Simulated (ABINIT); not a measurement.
# Band structure of LiH

LiH, cubic, space group Fm3̄m (No. 225), a = 4.074 Å. These bands were calculated in ABINIT with the PBE functional (a plane-wave cutoff of 898 eV). Dots are the computed points. Zero is the top of the valence band.

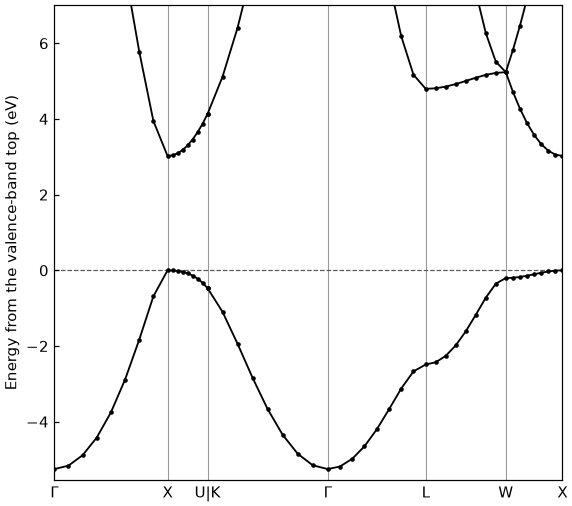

Both band edges lie at X on this path. The smallest gap on the path, 3.02 eV, is a vertical one to within 0.01 eV. The uppermost valence band stands alone and spans 5.3 eV. PBE as a rule gives too small a gap, so the measured one is probably larger.

Wall times in the study that this comes from, which may hold more runs than are used here (ABINIT, PBE, LiH, 2 atoms, cutoff 33 Ha), all on 1 thread of Arm Neoverse V1, shared host:

| run | k-mesh | wall time |
| --- | --- | --- |
| SCF | 8×8×8 | 4.5 s |
| bands | – | 4.3 s |

Each time is that of one step. Some steps read the files of earlier runs, which need not all be listed here.
